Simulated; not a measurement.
# P: an energy map of one atom

Aim: for P, map the energy of atom 1 (P) over a plane.

Computed with an electronic-structure code (DFT PBEsol, scalar-relativistic, plane waves, PAW, unless a step's input says otherwise).

## Step 1: The structure to begin with

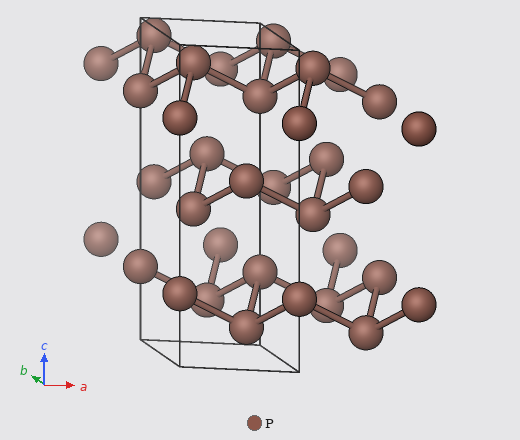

The starting structure, seen slightly off an axis (phosphorus brown). 2×2×1 cells are drawn. The cell drawn here is the conventional one.

Coordinates:

```
P
1.0
     1.72573    0.99635    3.12968
    -1.72573    0.99635    3.12968
     0.00000   -1.99270    3.12968
P
2
Cartesian
  0.0000 0.0000 2.1321
  0.0000 0.0000 7.2570
```

It goes back to an entry of the Materials Project, which need not be the stable form.

The cell is taken as given, not relaxed at this level.

## Step 2: Next: an energy map of one atom

Atom 1 (P) is moved by p along (1.000, 0.000, 0.000) and q along (0.000, 1.000, 0.000) (Å), all else fixed; its images in the other cells move with it. Points alike by symmetry are run once.

## Step 3: p = -0.600, q = -0.600

File input.yaml:

```yaml
crystal:
  lattice:
    - [1.725725178, 0.9963478961, 3.1296800121]
    - [-1.725725178, 0.9963478961, 3.1296800121]
    - [0.0, -1.9926957921, 3.1296800121]
  atoms:
    - { symbol: P, position: [-0.0471262614, 0.3005536633, 0.4278133481] }
    - { symbol: P, position: [0.77291975, 0.77291975, 0.77291975] }
basis:
  ecutwfc: 420
kpoints:
  mp_grid: { grid: [18, 18, 18] }
hamiltonian:
  xc: pbesol
scf:
  occupations: { method: gaussian, width: 0.15 }
output:
  forces: true
  stress: true
  eigenvalues: true
```

The run is started by

```sh
$ dft run input.yaml --threads 1 --pin off --max-ram 2560MiB --backend cpu --events-out ev --progress --plain --runs-dir out
```

Output (excerpt; [...] marks lines left out):

```text
Warning: RAYON_NUM_THREADS=1 ignored (pool sized by the plan → 1); use --threads N
[...]
Pseudopotentials: kind: paw
Pseudopotential: P, paw, valence charge 5, recommended cutoff 420 eV (normal), P.paw
Functional definition: PBEsol
[...]
Crystal: 2 atoms, lattice volume = 32.287 Å³
Basis set: ecut = 420 eV, 629 PW (Γ), exchange–correlation on 50×50×50 points (8 copies of the dense FFT grid, shifted against one another)
Bands: 9, of which v1, the nominal top of the filled ones, is band 5 counted from 1 (4 counted from 0)
Symmetry: 2 space group operations
Space group: P-1 (ITA 2), of the structure as read, at distance tolerance 3.2e-5 Å
k-points: 2920 of 5832
[...]
SCF iter   1: F=—  HF=-1478.572899 eV  |F-HF|=—  |Δ(HF+E_count)|=         —  Δρ=4.29e-3  dr2=5.85e-3  ethr=1.77e-3  ⟨swp⟩=6.8  Hψ=240519  notcnv=0
[...]
SCF iter   7: F=-1478.571995 eV  HF=-1478.571995 eV  |F-HF|=3.02e-8  |Δ(HF+E_count)|=   9.58e-8  Δρ=1.10e-5  dr2=4.30e-8  ethr=1.00e-9  ⟨swp⟩=8.2  Hψ=157181  notcnv=0
[...]
SCF converged after 7 iterations
Free energy (F): -1478.571995 eV
[...]
E sigma→0 (E₀):  -1478.567363 eV
Entropy (-TS):   -0.009265 eV (-4.632 meV/atom)
Fermi energy:    9.264494 eV
[...]
--- Forces (eV/Å), atoms counted from 1 ---
  atom   1  P     -0.17179088     4.25250766     3.26229707
  atom   2  P      0.17179088    -4.25250766    -3.26229707
[...]
--- Stress (GPa, compression-positive) ---
        8.438665      -7.105179     -10.403371
       -7.105180      25.137030      19.032789
      -10.403373      19.032791      18.868951
  P = ⅓ Tr σ = 17.4815 GPa (174.815 kbar)
--- Band table (eV; the first three rows and the last of 2920) ---
  k-point 0: bands = ["-7.0626", "4.4049", "6.3943", "6.8173", "9.0637", "9.9661", "10.5393", "13.0570", "16.1026"]
[...]
```

Wall time 2.1 min (1 thread of Intel Xeon at 2.50GHz (Skylake/Cascade Lake), shared host); peak memory 1.1 GiB.

## Step 4: p = -0.600, q = 0.000

input.yaml, as its differences from that of step 3:

```diff
@@ -6,3 +6,3 @@
   atoms:
-    - { symbol: P, position: [-0.0471262614, 0.3005536633, 0.4278133481] }
+    - { symbol: P, position: [0.0532402876, 0.4009202124, 0.22708025] }
     - { symbol: P, position: [0.77291975, 0.77291975, 0.77291975] }
```

The run is started by

```sh
$ dft run input.yaml --threads 1 --pin off --max-ram 2560MiB --backend cpu --events-out ev --progress --plain --runs-dir out
```

Output (excerpt; [...] marks lines left out):

```text
[...]
SCF converged after 8 iterations
Free energy (F): -1478.940684 eV
[...]
E sigma→0 (E₀):  -1478.937100 eV
Entropy (-TS):   -0.007166 eV (-3.583 meV/atom)
Fermi energy:    9.289239 eV
[...]
--- Forces (eV/Å), atoms counted from 1 ---
  atom   1  P      4.38310024    -2.50090936     3.53523946
  atom   2  P     -4.38310024     2.50090936    -3.53523946
[...]
--- Stress (GPa, compression-positive) ---
       21.584162     -13.071548      18.334131
      -13.071549      11.956911     -14.555288
       18.334131     -14.555287      14.855693
  P = ⅓ Tr σ = 16.1323 GPa (161.323 kbar)
--- Band table (eV; the first three rows and the last of 2920) ---
  k-point 0: bands = ["-6.8897", "4.8696", "6.6411", "7.2251", "9.3187", "9.5828", "10.0236", "14.4335", "15.6059"]
[...]
```

Wall time 2.2 min (1 thread of Intel Xeon at 2.50GHz (Skylake/Cascade Lake), shared host); peak memory 1.1 GiB.

## Step 5: At p = -0.600, q = 0.600

input.yaml, as its differences from that of step 4:

```diff
@@ -6,3 +6,3 @@
   atoms:
-    - { symbol: P, position: [0.0532402876, 0.4009202124, 0.22708025] }
+    - { symbol: P, position: [0.1536068367, 0.5012867614, 0.0263471519] }
     - { symbol: P, position: [0.77291975, 0.77291975, 0.77291975] }
```

The run is started by

```sh
$ dft run input.yaml --threads 1 --pin off --max-ram 2560MiB --backend cpu --events-out ev --progress --plain --runs-dir out
```

Output (excerpt; [...] marks lines left out):

```text
Warning: RAYON_NUM_THREADS=1 ignored (pool sized by the plan → 1); use --threads N
[...]
[... 3 set-up lines as earlier in the session ...]
[...]
Crystal: 2 atoms, lattice volume = 32.287 Å³
Basis set: ecut = 420 eV, 629 PW (Γ), exchange–correlation on 50×50×50 points (8 copies of the dense FFT grid, shifted against one another)
Bands: 9, of which v1, the nominal top of the filled ones, is band 5 counted from 1 (4 counted from 0)
[... 2 set-up lines as earlier in the session ...]
k-points: 2920 of 5832
[...]
SCF iter   1: F=—  HF=-1476.186098 eV  |F-HF|=—  |Δ(HF+E_count)|=         —  Δρ=4.34e-3  dr2=3.78e-3  ethr=1.77e-3  ⟨swp⟩=7.3  Hψ=258616  notcnv=0
[...]
SCF iter   8: F=-1476.191861 eV  HF=-1476.191861 eV  |F-HF|=7.16e-9  |Δ(HF+E_count)|=   4.21e-7  Δρ=4.54e-6  dr2=9.09e-9  ethr=1.00e-9  ⟨swp⟩=6.6  Hψ=176269  notcnv=0
[...]
SCF converged after 8 iterations
Free energy (F): -1476.191861 eV
[...]
E sigma→0 (E₀):  -1476.188233 eV
Entropy (-TS):   -0.007255 eV (-3.628 meV/atom)
Fermi energy:    8.770337 eV
[...]
--- Forces (eV/Å), atoms counted from 1 ---
  atom   1  P     13.06128460    -5.35813481    12.63857273
  atom   2  P    -13.06128460     5.35813481   -12.63857273
[...]
--- Stress (GPa, compression-positive) ---
       76.767021     -26.524750      71.706646
      -26.524750      16.159540     -22.611535
       71.706646     -22.611535      73.590151
  P = ⅓ Tr σ = 55.5056 GPa (555.056 kbar)
--- Band table (eV; the first three rows and the last of 2920) ---
  k-point 0: bands = ["-7.3541", "3.9686", "6.6223", "8.1301", "8.4490", "8.4634", "9.6940", "15.0662", "16.5658"]
[...]
```

Wall time 2.3 min (1 thread of Intel Xeon at 2.50GHz (Skylake/Cascade Lake), shared host); peak memory 1.1 GiB.

## Step 6: p = 0.000, q = -0.600

input.yaml, as its differences from that of step 5:

```diff
@@ -6,3 +6,3 @@
   atoms:
-    - { symbol: P, position: [0.1536068367, 0.5012867614, 0.0263471519] }
+    - { symbol: P, position: [0.1267137009, 0.1267137009, 0.4278133481] }
     - { symbol: P, position: [0.77291975, 0.77291975, 0.77291975] }
@@ -20 +20,5 @@
   eigenvalues: true
+  write_density: true
+  write_potential: true
+  elf: true
+  volumetric_format: npy
```

The run is started by

```sh
$ dft run input.yaml --threads 1 --pin off --max-ram 2560MiB --backend cpu --events-out ev --progress --plain --runs-dir out
```

Output (excerpt; [...] marks lines left out):

```text
Warning: RAYON_NUM_THREADS=1 ignored (pool sized by the plan → 1); use --threads N
[...]
[... 3 set-up lines as earlier in the session ...]
[...]
Crystal: 2 atoms, lattice volume = 32.287 Å³
Basis set: ecut = 420 eV, 629 PW (Γ), exchange–correlation on 50×50×50 points (8 copies of the dense FFT grid, shifted against one another)
Bands: 9, of which v1, the nominal top of the filled ones, is band 5 counted from 1 (4 counted from 0)
Symmetry: 4 space group operations
Space group: C2/m (ITA 12), of the structure as read, at distance tolerance 3.2e-5 Å
k-points: 1550 of 5832
[...]
SCF iter   1: F=—  HF=-1478.391517 eV  |F-HF|=—  |Δ(HF+E_count)|=         —  Δρ=4.05e-3  dr2=3.92e-3  ethr=1.77e-3  ⟨swp⟩=7.0  Hψ=130368  notcnv=0
[...]
SCF iter   8: F=-1478.393652 eV  HF=-1478.393652 eV  |F-HF|=6.98e-10  |Δ(HF+E_count)|=   1.75e-7  Δρ=1.64e-6  dr2=9.41e-10  ethr=1.00e-9  ⟨swp⟩=11.1  Hψ=124733  notcnv=0
[...]
SCF converged after 8 iterations
Free energy (F): -1478.393652 eV
[...]
E sigma→0 (E₀):  -1478.389945 eV
Entropy (-TS):   -0.007414 eV (-3.707 meV/atom)
Fermi energy:    9.078558 eV
[...]
--- Forces (eV/Å), atoms counted from 1 ---
  atom   1  P      0.00000000     7.61311347     5.54431570
  atom   2  P     -0.00000000    -7.61311347    -5.54431570
[...]
--- Stress (GPa, compression-positive) ---
        1.851013       0.000000      -0.000000
        0.000000      49.757896      37.416406
       -0.000000      37.416406      27.074785
  P = ⅓ Tr σ = 26.2279 GPa (262.279 kbar)
--- Band table (eV; the first three rows and the last of 1550) ---
  k-point 0: bands = ["-6.9876", "4.7124", "6.5740", "7.9707", "8.9909", "9.2877", "9.4683", "15.2701", "16.0660"]
[...]
```

It took 98 s on 1 thread of Intel Xeon at 2.50GHz (Skylake/Cascade Lake), shared host; peak memory 0.73 GiB.

Axes a, b and c in the maps are those of this run's conventional cell (a, b, c = 5.978, 3.451, 3.710 Å).

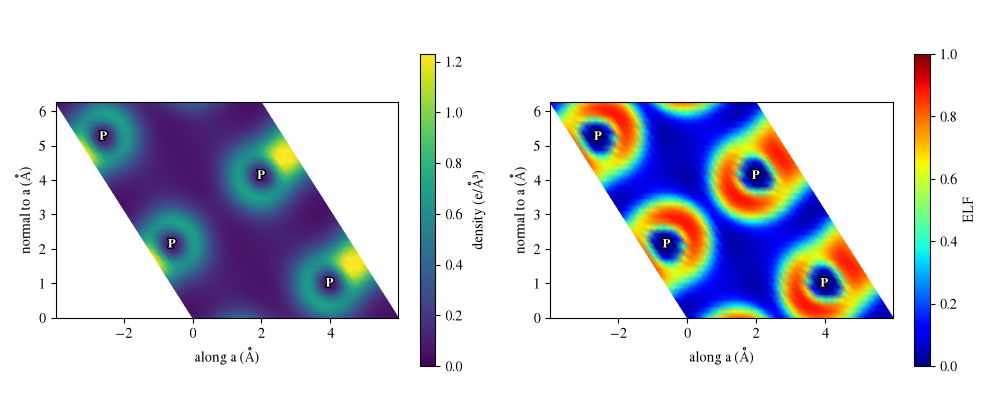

Density (left) and ELF (right) in a lattice plane of the grid's cell (edges 5.98 and 3.71 Å, at 0.000 of the third edge), which holds P. Only atoms in the plane are labelled; the density scale stops at 1.23 e/Å³. Both are smooth fields of the valence electrons: close to the nuclei they are not physical.

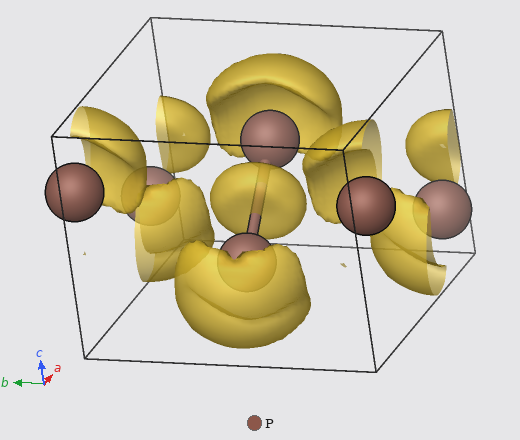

Surface of ELF = 0.83, drawn in one cell.

The highest ELF values outside the cores: 0.89 in the shell around P, 0.8 Å from P; 0.89 beside P, off the lines to its neighbours, 0.8 Å from P; 0.88 on the P–P line, 0.8 Å from P.

## Step 7: p = 0.000, q = 0.600

input.yaml, as its differences from that of step 6:

```diff
@@ -6,3 +6,3 @@
   atoms:
-    - { symbol: P, position: [0.1267137009, 0.1267137009, 0.4278133481] }
+    - { symbol: P, position: [0.3274467991, 0.3274467991, 0.0263471519] }
     - { symbol: P, position: [0.77291975, 0.77291975, 0.77291975] }
@@ -20,5 +20 @@
   eigenvalues: true
-  write_density: true
-  write_potential: true
-  elf: true
-  volumetric_format: npy
```

The run is started by

```sh
$ dft run input.yaml --threads 1 --pin off --max-ram 2560MiB --backend cpu --events-out ev --progress --plain --runs-dir out
```

Output (excerpt; [...] marks lines left out):

```text
[...]
SCF converged after 7 iterations
Free energy (F): -1479.399485 eV
[...]
E sigma→0 (E₀):  -1479.396277 eV
Entropy (-TS):   -0.006416 eV (-3.208 meV/atom)
Fermi energy:    9.471065 eV
[...]
--- Forces (eV/Å), atoms counted from 1 ---
  atom   1  P      0.00000000    -2.06342844     2.04362179
  atom   2  P      0.00000000     2.06342844    -2.04362179
[...]
--- Stress (GPa, compression-positive) ---
       10.881413      -0.000000      -0.000000
       -0.000000       5.667375      -4.651627
       -0.000000      -4.651626       4.185370
  P = ⅓ Tr σ = 6.9114 GPa (69.114 kbar)
--- Band table (eV; the first three rows and the last of 1550) ---
  k-point 0: bands = ["-6.7919", "5.5109", "6.0421", "6.7252", "9.6037", "9.8964", "10.8312", "13.2156", "15.5232"]
[...]
```

It took 78 s on 1 thread of Intel Xeon at 2.50GHz (Skylake/Cascade Lake), shared host; peak memory 0.74 GiB.

[end of part 1 of 2]
